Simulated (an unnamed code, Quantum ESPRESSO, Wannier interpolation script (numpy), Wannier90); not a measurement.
# Spin Hall response of CdAg

Wanted: a Wannier model of CdAg with spin–orbit coupling and its spin Hall conductivity.

Method: PBE, plane waves, spinors with spin–orbit coupling; Wannier interpolation on the unnamed code's states.

**1. The structure**

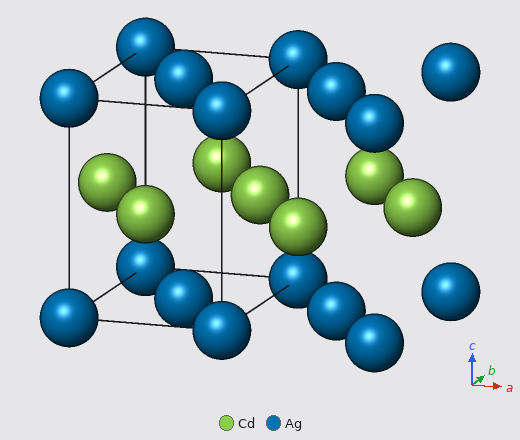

The cell as given, slightly off an axis (cadmium green, silver blue). 2×1×1 cells are drawn. This picture shows the conventional cell, with its axes. Some periodic images of atoms are drawn too.

The cell is taken from the Materials Project. The cell comes from a database of computed structures and need not be a phase that has been made.

**2. SCF on spinors**

Without spin–orbit coupling the spin Hall conductivity of a non-magnetic crystal vanishes, so the run uses two-component states. It also sets the energy scale for the windows of the Wannier step. A path through the zone is solved too, as a test for the model.

Contents of input.yaml:

```yaml
crystal:
  lattice:
    - [1.6806216, -2.39927887, 0.0]
    - [1.6806216, 2.39927887, 0.0]
    - [0.0, 0.0, 4.69335226]
  atoms:
    - { symbol: Cd, position: [0.5, 0.5, 0.5] }
    - { symbol: Ag, position: [0.0, 0.0, 0.0] }
kpoints:
  mp_grid: { grid: [8, 8, 5] }
  band_path:
    path:
      - [0.0, 0.0, 0.0]
      - [-0.5, 0.5, 0.0]
      - [-0.3726643698, 0.6273356302, 0.0]
      - [0.3726643698, 0.3726643698, 0.0]
      - [0.0, 0.0, 0.0]
      - [0.0, 0.0, 0.5]
    npoints: 15
scf:
  occupations: { method: fermi_dirac, width: 0.05 }
  n_extra_bands: 15
  max_iter: 120
hamiltonian:
  xc: pbe
magnetization:
  noncollinear: true
  spin_orbit: true
output:
  write_bands: true
  eigenvalues: true
checkpoint:
  write: ck
```

Command:

```
> dft run input.yaml --threads 2 --pin off --max-ram 6144MiB --backend cpu --events-out ev --progress --plain --runs-dir out
```

Numbers of over 12 decimals in the logs are rounded to 6 here.

The program printed:

```text
scf.n_extra_bands = 15 over 39 filled bands (N_el = 39.0): the run solves 54 bands
Engine: dft, aarch64-unknown-linux-gnu
Pseudopotentials: kind: paw_fr
Pseudopotential: Cd, paw_fr, valence charge 20, recommended cutoff 420 eV (normal), Cd.paw#standard-fr
Pseudopotential: Ag, paw_fr, valence charge 19, recommended cutoff 420 eV (normal), Ag.paw#standard-fr
Functional definition: PBE
  parameter kappa = 0.804
  parameter beta = 0.066725
  exchange = pbe_x(kappa = kappa, mu = beta*pi^2/3)
  correlation = pbe_c(beta = beta)
non-collinear run that drives no moment, with spin-orbit: no starting moment large enough to seed its density (crystal.atoms[].spin), no starting occupations that ask for one, no magnetisation constraint and no magnetic field, so the semilocal B_xc is pinned to zero
Crystal: 2 atoms, lattice volume = 37.850 Å³
Basis set: ecut = 420 eV, 739 PW (Γ)
Bands: 54, of which v1, the nominal top of the filled ones, is band 39 counted from 1 (38 counted from 0)
Symmetry: 8 space group operations + 8 with time reversal
Magnetic group: BNS 65.482 (UNI 580), of the structure as read, at distance tolerance 3.4e-5 Å
k-points: 63 of 320
Projection manifold: j_resolved (fully-relativistic pseudo-atomic orbitals)
Non-local potential: Cd, projectors of the file, l = 0: 3, l = 1: 4, l = 2: 4, l = 3: 2
Non-local potential: Ag, projectors of the file, l = 0: 3, l = 1: 4, l = 2: 4, l = 3: 2
PAW form: soft (Blöchl's): semilocal exchange-correlation on the pseudo side does not see the compensation charge
PAW one-centre angular grid: Cd, 590 points (default); XC on 64 Gauss nodes
PAW one-centre angular grid: Ag, 590 points (default); XC on 96 Gauss nodes
Initial density: superposition of atomic densities (chi_scale 0.1, normalization cell, long waves kept (reshape's long-wave potential 0.00 eV rms))
Initial wavefunctions: pseudopotential atomic-orbital guess
Functional: x = pbe(κ = 0.804, μ = 0.219515), c = pbe(β = 0.066725)
SCF iter   1: F=—  HF=-15850.810792 eV  |F-HF|=—  |Δ(HF+E_count)|=         —  Δρ=7.99e-2  dr2=3.06e0  dr2_m=0.00e0 (ungated)  ethr=3.10e-3  |M|=0.00e0 ∫|m|=0.00e0 μB  |m|>n=0.0e0 m-floor=0.0e0 τ_xc=0.0e0  β_m=0.30  ⟨swp⟩=7.3  Hψ=8125  notcnv=0  defer=126
preconditioner: auto → Resta (q_TF=auto, 2.742 Å⁻¹)  ε∞=4.6  [insulator: Δε(μ)=0.189 eV  Ē_g=15.182 eV  σ=0.050 eV  W_gap=0.74  n_scr=18 (ndim 8)  ℏωp=28.9 eV  f_vac=0.000  D(μ)=0.34/eV (n_scr^D=0)  ε∞_Penn≈4.6]
spin=Noncollinear: Resta preconditioning applied to the charge; magnetization (m_x, m_y, m_z) channels mix plain (no charge-response kernel on spin).
SCF iter   2: F=—  HF=-15850.234723 eV  |F-HF|=—  |Δ(HF+E_count)|=   5.76e-1  Δρ=3.15e-2  dr2=5.14e-1  dr2_m=0.00e0 (ungated)  ethr=3.10e-3  |M|=0.00e0 ∫|m|=0.00e0 μB  |m|>n=0.0e0 m-floor=0.0e0 τ_xc=0.0e0  β_m=0.39  ⟨swp⟩=2.0  Hψ=2549  notcnv=0  defer=512
SCF iter   3: F=—  HF=-15850.122986 eV  |F-HF|=—  |Δ(HF+E_count)|=   1.12e-1  Δρ=1.24e-2  dr2=4.39e-2  dr2_m=0.00e0 (ungated)  ethr=1.32e-3  |M|=0.00e0 ∫|m|=0.00e0 μB  |m|>n=0.0e0 m-floor=0.0e0 τ_xc=0.0e0  β_m=0.67  ⟨swp⟩=2.0  Hψ=2267  notcnv=0  defer=512
SCF iter   4: F=—  HF=-15850.118909 eV  |F-HF|=—  |Δ(HF+E_count)|=   4.08e-3  Δρ=3.06e-3  dr2=3.71e-3  dr2_m=0.00e0 (ungated)  ethr=1.13e-4  |M|=0.00e0 ∫|m|=0.00e0 μB  |m|>n=0.0e0 m-floor=0.0e0 τ_xc=0.0e0  β_m=0.70  ⟨swp⟩=2.3  Hψ=2344  notcnv=0  defer=512
SCF iter   5: F=—  HF=-15850.118495 eV  |F-HF|=—  |Δ(HF+E_count)|=   4.14e-4  Δρ=9.80e-4  dr2=2.85e-4  dr2_m=0.00e0 (ungated)  ethr=9.50e-6  |M|=0.00e0 ∫|m|=0.00e0 μB  |m|>n=0.0e0 m-floor=0.0e0 τ_xc=0.0e0  β_m=0.81  ⟨swp⟩=2.2  Hψ=2188  notcnv=0  defer=512
SCF iter   6: F=—  HF=-15850.118513 eV  |F-HF|=—  |Δ(HF+E_count)|=   1.73e-5  Δρ=3.14e-4  dr2=4.23e-5  dr2_m=0.00e0 (ungated)  ethr=7.31e-7  |M|=0.00e0 ∫|m|=0.00e0 μB  |m|>n=0.0e0 m-floor=0.0e0 τ_xc=0.0e0  β_m=0.91  ⟨swp⟩=2.2  Hψ=2380  notcnv=0  defer=512
SCF iter   7: F=—  HF=-15850.118513 eV  |F-HF|=—  |Δ(HF+E_count)|=   4.03e-7  Δρ=9.56e-5  dr2=3.75e-6  dr2_m=0.00e0 (ungated)  ethr=1.08e-7  |M|=0.00e0 ∫|m|=0.00e0 μB  |m|>n=0.0e0 m-floor=0.0e0 τ_xc=0.0e0  β_m=0.95  ⟨swp⟩=1.9  Hψ=1759  notcnv=0  defer=512
SCF iter   8: F=-15850.118512 eV  HF=-15850.118512 eV  |F-HF|=1.25e-8  |Δ(HF+E_count)|=   7.38e-7  Δρ=7.56e-6  dr2=2.35e-8  dr2_m=0.00e0 (ungated)  ethr=2.56e-10  |M|=0.00e0 ∫|m|=0.00e0 μB  |m|>n=0.0e0 m-floor=0.0e0 τ_xc=0.0e0  ⟨swp⟩=7.9  Hψ=7223  notcnv=0
SCF 1 converged in 8 iterations: F = -15850.118512 eV  dr2 = 2.35e-8
  greatest PAW one-centre occupation: 1.000 electrons in one spin orbital (limit 2), on the Ag atom at site 1 (counted from 0), in its partial waves of l = 0
NSCF: frozen V_eff on 76 k-points
SCF converged after 8 iterations
Magnetization: |M| = 0.0000 μB,  M = (+0.0000, +0.0000, +0.0000) μB
Absolute magnetization: 0.0000 μB (∫|m|)
  site 0: m = (+0.0000, +0.0000, +0.0000) μB, |m| = 0.0000 μB  (R = 1.19 Å)
  site 1: m = (+0.0000, +0.0000, +0.0000) μB, |m| = 0.0000 μB  (R = 1.19 Å)
Free energy (F): -15850.118512 eV
Harris-Foulkes:  -15850.118512 eV  (|F-HF|=1.25e-8)
Internal energy: -15850.116142 eV  (E = F + TS)
E sigma→0 (E₀):  -15850.117327 eV
Entropy (-TS):   -0.002371 eV (-1.185 meV/atom)
Fermi energy:    16.547121 eV
--- Per-component energies (eV) ---
  E_band       = -622.079729
  E_kinetic    = 1032.167273
  E_local      = -5053.270584  (includes V_loc(G=0)·N_el)
  E_nonlocal   = 108.455144
  E_hartree    = 2347.829232
  E_xc         = -362.473649
  E_vxc        = -457.740211  (∫ρ·V_xc dr)
  E_paw        = -7986.637315  (= ΣΔE_a)
  E_vpaw       = -947.355237  (= ΣTr[D̂ρ^β])
  E_aug_tail   = 0.000327  (compensation charges beyond the density's cutoff)
  E_ewald      = -5936.186570
  E_smearing   = -0.002371  (= −TS)
  E_closure    = -0.000000  (closes the sum)
  Σ components = -15850.118512   (vs F -15850.118512, Δ=0.00e0)
--- Band table (eV; the first three rows and the last of 63) ---
  k-point 0: bands = [... 35 lower, 12.2475, 12.5207, 12.5207, 15.0671, 15.0671, 18.1090, 18.1090, 27.5011, ... 11 higher]
  k-point 1: bands = [... 35 lower, 12.2051, 12.4861, 12.4861, 13.3803, 13.3803, 20.3715, 20.3715, 27.9013, ... 11 higher]
  k-point 2: bands = [... 35 lower, 12.0264, 12.2083, 12.2083, 12.4503, 12.4503, 24.0671, 24.0671, 28.1008, ... 11 higher]
  k-point 62: bands = [... 35 lower, 13.0881, 16.7807, 16.7807, 17.4848, 17.4848, 18.7962, 18.7962, 19.4751, ... 11 higher]
```

It took 16 s on 2 threads of Arm Neoverse V2, shared host; peak memory 0.52 GiB; 32 s of CPU time.

This step gave:

```yaml
fermi_energy: 16.55 eV
```

The run, held to time reversal, converged; its Fermi energy lies at 16.55 eV on this program's zero.

**3. Overlaps and projections**

The dense sums are done on a tight-binding model made from this coarse mesh. The frozen window covers the Fermi energy, where the model has to be best; the outer window reaches high to give the trial orbitals states to project on.

Trial orbitals: Cd 5s, Cd 5p, Cd 4d, Ag 5s, Ag 5p and Ag 4d (36 spinor functions). The windows are counted from the Fermi energy of the run before: outer to 35.0 eV above it, frozen to 3.0 eV.

input.yaml, the sections that differ from step 2:

```yaml
kpoints:
  mp_grid: { grid: [8, 8, 5] }
checkpoint:
  read: ck
output:
  wannier:
    kmesh: [5, 5, 3]
    projections:
      - { species: Cd, l: s, shell: 5 }
      - { species: Cd, l: p, shell: 5 }
      - { species: Cd, l: d, shell: 4 }
      - { species: Ag, l: s, shell: 5 }
      - { species: Ag, l: p, shell: 5 }
      - { species: Ag, l: d, shell: 4 }
    seedname: w
    disentanglement: { window: [6.26, 51.58], frozen_window: [6.26, 19.55] }
# crystal, scf, hamiltonian, magnetization: as in step 2
```

The program printed:

```text
Cd: the file doesn't list 5p, so it is added from the neutral free atom; the dataset's partial waves leave at most 1.4e-2 of an orbital's norm unspanned inside its sphere
Ag: the file doesn't list 5p, so it is added from the neutral free atom; the dataset's partial waves leave at most 1.1e-2 of an orbital's norm unspanned inside its sphere
[...]
Crystal: 2 atoms, lattice volume = 37.850 Å³
Basis set: ecut = 420 eV, 739 PW (Γ)
Bands: 54, of which v1, the nominal top of the filled ones, is band 39 counted from 1 (38 counted from 0)
[... 1 set-up line left out ...]
[...]
k-points: 63 of 320
Projection manifold: j_resolved (fully-relativistic pseudo-atomic orbitals)
[...]
Stability of the state it starts from, as read at its close in the noncollinear treatment: not read negative (Ritz values of 1 − χ₀K, real part plus size of imaginary part, from 0.95 to 1.1, by its mixing steps under the symmetry group of the SCF that read it)
[...]
iter 1 solved again at ethr=4.40e-6 eV; its pass at ethr=3.10e-3 eV (dr2=1.72e-3 eV) is discarded
SCF iter   1: F=—  HF=-15850.118509 eV  |F-HF|=—  |Δ(HF+E_count)|=         —  Δρ=7.85e-6  dr2=2.39e-8  dr2_m=0.00e0 (ungated)  ethr=4.40e-6  |M|=0.00e0 ∫|m|=0.00e0 μB  |m|>n=0.0e0 m-floor=0.0e0 τ_xc=0.0e0  β_m=0.30  ⟨swp⟩=2.8  Hψ=11090  notcnv=0
eigensolver tolerance schedule: the retry pair's looser diagonalisation over-reported the residual by 71889.93 of it (diagonalisation noise at an unbounded share of the residual, at the tolerance the schedule requests for it); recorded, not acted on — ethr = c·dr2/N_el stays at c = 1.0e-1
[...]
SCF iter   2: F=—  HF=-15850.118512 eV  |F-HF|=—  |Δ(HF+E_count)|=   3.66e-6  Δρ=4.40e-6  dr2=6.95e-9  dr2_m=0.00e0 (ungated)  ethr=6.12e-11  |M|=0.00e0 ∫|m|=0.00e0 μB  |m|>n=0.0e0 m-floor=0.0e0 τ_xc=0.0e0  β_m=0.44  ⟨swp⟩=5.9  Hψ=6329  notcnv=0
SCF iter   3: F=-15850.118512 eV  HF=-15850.118512 eV  |F-HF|=6.80e-10  |Δ(HF+E_count)|=   1.09e-9  Δρ=2.18e-6  dr2=1.21e-9  dr2_m=0.00e0 (ungated)  ethr=1.78e-11  |M|=0.00e0 ∫|m|=0.00e0 μB  |m|>n=0.0e0 m-floor=0.0e0 τ_xc=0.0e0  ⟨swp⟩=1.0  Hψ=3684  notcnv=0
SCF 1 converged in 3 iterations: F = -15850.118512 eV  dr2 = 1.21e-9
[...]
NSCF: frozen V_eff on 21 k-points
the Wannier pass solved 21 of the 75 points of its mesh, and has the states at the others by symmetry: states obtained by the crystal's operations at points that were solved too leave a residual of 5.28e-13 eV (read by the count's bands and the next), within 1.11e-5 eV
[...]
SCF converged after 3 iterations
Magnetization: |M| = 0.0000 μB,  M = (+0.0000, +0.0000, +0.0000) μB
Absolute magnetization: 0.0000 μB (∫|m|)
  site 0: m = (+0.0000, +0.0000, +0.0000) μB, |m| = 0.0000 μB  (R = 1.19 Å)
  site 1: m = (+0.0000, +0.0000, +0.0000) μB, |m| = 0.0000 μB  (R = 1.19 Å)
Free energy (F): -15850.118512 eV
[...]
Internal energy: -15850.116142 eV  (E = F + TS)
E sigma→0 (E₀):  -15850.117327 eV
Entropy (-TS):   -0.002371 eV (-1.185 meV/atom)
Fermi energy:    16.547105 eV
[...]
--- Band table (eV; the first three rows and the last of 63) ---
  k-point 0: bands = [... 35 lower, 12.2474, 12.5206, 12.5206, 15.0671, 15.0671, 18.1090, 18.1090, 27.5011, ... 11 higher]
  k-point 1: bands = [... 35 lower, 12.2050, 12.4860, 12.4860, 13.3803, 13.3803, 20.3715, 20.3715, 27.9013, ... 11 higher]
  k-point 2: bands = [... 35 lower, 12.0263, 12.2082, 12.2082, 12.4501, 12.4501, 24.0671, 24.0671, 28.1008, ... 11 higher]
  k-point 62: bands = [... 35 lower, 13.0880, 16.7807, 16.7807, 17.4848, 17.4848, 18.7961, 18.7961, 19.4751, ... 11 higher]
```

Elapsed: 36 s, on 2 threads; peak memory 0.74 GiB; 68 s of CPU time.

The run wrote the overlaps, projections and energies for the next step.

**4. Sums over the zone**

Now the model is summed over the zone. Several meshes show the convergence; the finer ones use the symmetry of the state to skip equivalent points.

A script picks the subspace from the projections, lowers the spread by a short descent, and takes spin and orbital operators from the orthonormalised projections. Pairs of states closer than 0.02 eV are damped in the spin and orbital sums (the key broadening serves the optics alone). Meshes are rounded to multiples of the Wannier mesh, and the results are averaged over the point group, which imposes its zeros and equalities. The tops of the windows are set anew from the energies on the Wannier mesh. 

Contents of berry.in:

```
seed = w
model = projections
fermi_energy = 16.54712
temperature = 300
threads = 2
electrons = 23
meshes = 20 20 12  40 40 24  55 55 33
reduce_mesh = true
outer_window = 6.26 50.10
frozen_window = 6.26 19.55
subspace_iterations = 15
spread_steps = 150
start = atomic
broadening = 0.1
bands_file = bands.tsv
path = 0 0 0  -0.5 0.5 0  -0.37266437 0.62733563 0  0.37266437 0.37266437 0  0 0 0  0 0 0.5
check_window = 1.5
```

Command:

```
> python berry.py berry.in
```

The program printed:

```text
Wannier interpolation of Berry-phase quantities

 bands 90, functions 36, k-points 75 (5 5 3), neighbours 8
 states in the outer window: 64 to 72; frozen: 22 to 26
 subspace: Omega_I = 25.7349 A^2 after 15 iterations; least singular value of the projections 1.09e-01; spread descent 28 steps; share on the trial orbitals 0.9914
 total spread 41.7245 A^2
   n      centre (A)                     spread (A^2)
   1    1.6806    0.0000    2.3467     1.7223
   2    1.6806    0.0000    2.3467     1.7223
   3    1.6806    0.0000    2.3467     1.8410
   4    1.6806    0.0000    2.3467     1.8410
   5    1.6806    0.0000    2.3467     1.8918
   6    1.6806    0.0000    2.3467     1.8918
[...]
sums are averaged over 16 operations of the point group (8 with time reversal)
 Fermi level of the model for 23 electrons at 300 K: 16.2473 eV (-300 meV from the typed one)

 bands on the path within 1.5 eV of the Fermi level: miss against the run's own, r.m.s. 68.4 meV, largest 172 meV (294 levels)
 model ready after 12 s

 anomalous Hall conductivity at the Fermi level (S/cm)
   mesh            T = 0: yz          zx          xy    |  T: yz          zx          xy       seconds   points summed
   20   20   12          0.0         0.0         0.0  |         0.0         0.0         0.0       6.1      4800
   40   40   24          0.0         0.0         0.0  |         0.0         0.0         0.0       9.6      7875
   55   55   33          0.0         0.0         0.0  |         0.0         0.0         0.0      19.7     16200
 mesh 20 20 12: spin Hall z:xy x:yz y:zx      44.0      35.6      38.3; orbital    -372.7    -401.4    -101.6; Nernst   0.000   0.000   0.000
 mesh 40 40 24: spin Hall z:xy x:yz y:zx      41.4      37.9      42.3; orbital    -366.5    -396.4     -50.9; Nernst   0.000   0.000   0.000
 mesh 55 55 33: spin Hall z:xy x:yz y:zx      36.5      44.4      53.8; orbital    -377.5    -394.6    -105.8; Nernst   0.000   0.000   0.000
 largest part removed by the averaging on the shifted mesh 20 20 12 (noise of model and mesh): ahc 0, shc 2, ohc 269

 at the Fermi level, T = 300 K: states below 23.003, density of states 0.520 /eV a cell
[...]
plasma energies xx yy zz (eV):    8.534    9.024    8.579
[...]
spin Hall conductivity ((hbar/e) S/cm); rows current, columns field
   x         0.0        0.0        0.0
             0.0        0.0       44.4
             0.0      -47.2        0.0
   y         0.0        0.0      -52.3
             0.0        0.0        0.0
            53.8        0.0        0.0
   z         0.0       36.5        0.0
           -36.8        0.0        0.0
             0.0        0.0        0.0
 orbital (atom-centred) Hall conductivity ((hbar/e) S/cm); rows current, columns field
   x         0.0        0.0        0.0
             0.0        0.0     -394.6
             0.0      277.5        0.0
   y         0.0        0.0      414.3
             0.0        0.0        0.0
          -105.8        0.0        0.0
   z         0.0     -377.5        0.0
           464.4        0.0        0.0
             0.0        0.0        0.0
[...]
done after 47 s
```

Run time: 48 s. Hardware: 2 threads; peak memory 0.42 GiB; 88 s of CPU time.

The model misses the run's bands near the Fermi energy by more than 50 meV r.m.s. or 400 meV, so its sums are not taken as properties.

This step gave:

* least singular value of the projections: 0.1089
* miss along the path near the Fermi energy, r.m.s.: 0.06839 eV
* miss along the path near the Fermi energy, largest: 0.1716 eV

**5. Summary of results**

```yaml
hall_conductivities: none obtained
```

**Reading.** No Hall value is taken from this chain: the model missed its limits, as told above.

[Logs and program files are shortened in this print: banners, set-up blocks, solver, clock and traceback lines can be left out without a mark of their own.]

[Logs are printed without paths, hosts, clocks, repeated set-up lines and the standing remarks that a program may print on its own settings, such as how far it seeks lower states.]

[Hosts, paths, dates, database ids (printed as entryN), source tags and the programs' standing remarks are cut or masked in the printed files.]

[Where a cell is said to come from a database of computed structures, the database is the Materials Project.]

[Lattice constants of own cells that a recipe calls measured were typed without a cited source.]

[This study's Quantum ESPRESSO runs used version 7.5.]
